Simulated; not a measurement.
The structure in question:

```
C
1.0
     2.45625    0.00000    0.00000
    -1.22812    2.12717    0.00000
     0.00000    0.00000   29.49188
C
12
Direct
  0.66667 0.33333 0.13279
  0.66667 0.33333 0.63279
  0.66667 0.33333 0.86721
  0.66667 0.33333 0.36721
  0.00000 0.00000 0.75026
  0.33333 0.66667 0.36721
  0.00000 0.00000 0.25026
  0.66667 0.33333 0.75026
  0.33333 0.66667 0.86721
  0.33333 0.66667 0.25026
  0.33333 0.66667 0.63279
  0.33333 0.66667 0.13279
```

**Describe what this structure looks like.**

The element is carbon. The cell holds twelve atoms. Each C atom is coordinated by three C in a trigonal planar arrangement at 1.42 Å. The contacts within bonding distance build C layers parallel to (001).

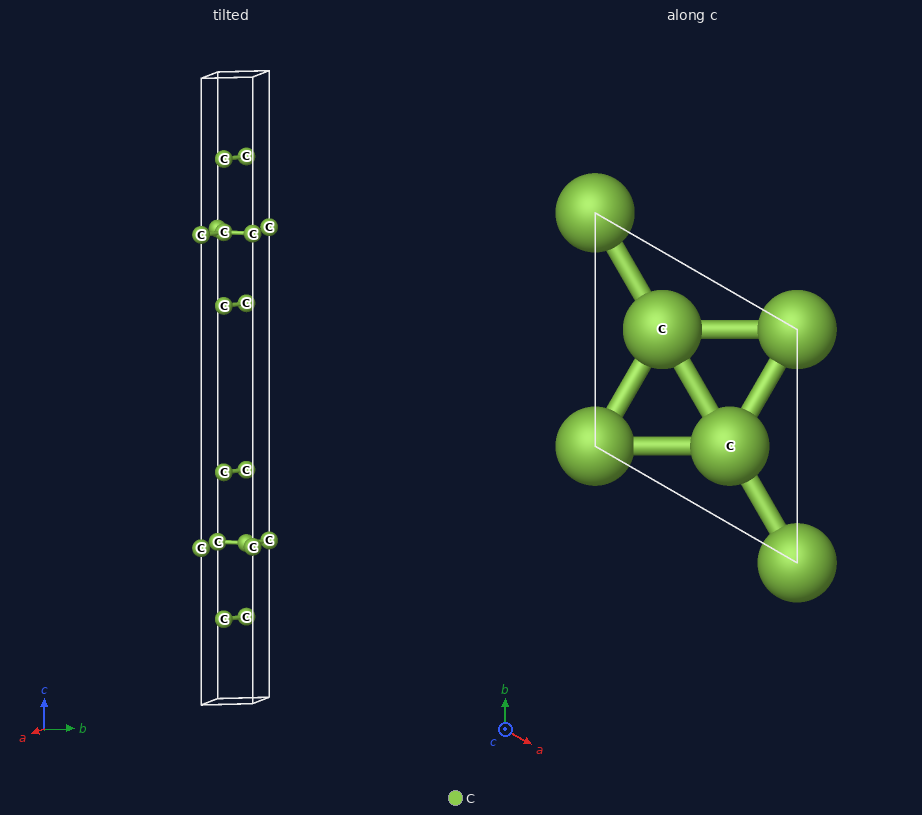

We look at a ball-and-stick model of the crystal slightly off an axis and along the c axis. The simulation cell is outlined; an atom on or near a face, edge or corner is repeated at each equivalent position. Colours: carbon green.

The initial geometry was a structure based on an entry of the Materials Project. Earlier steps of the study may have refined or changed the cell and positions. The program was used for an electronic-structure calculation on it.

Cost: a run of the PBE+D3(BJ) single point behind this (12 atoms in its input) took 14 s of wall time on one thread of Arm Neoverse V1, with a peak memory of 0.36 GiB. Command: `dft run input.yaml --threads 1 --pin off --max-ram 2560MiB --backend cpu --events-out ev --progress --plain --runs-dir out`. The host was shared, and the program was a development build.
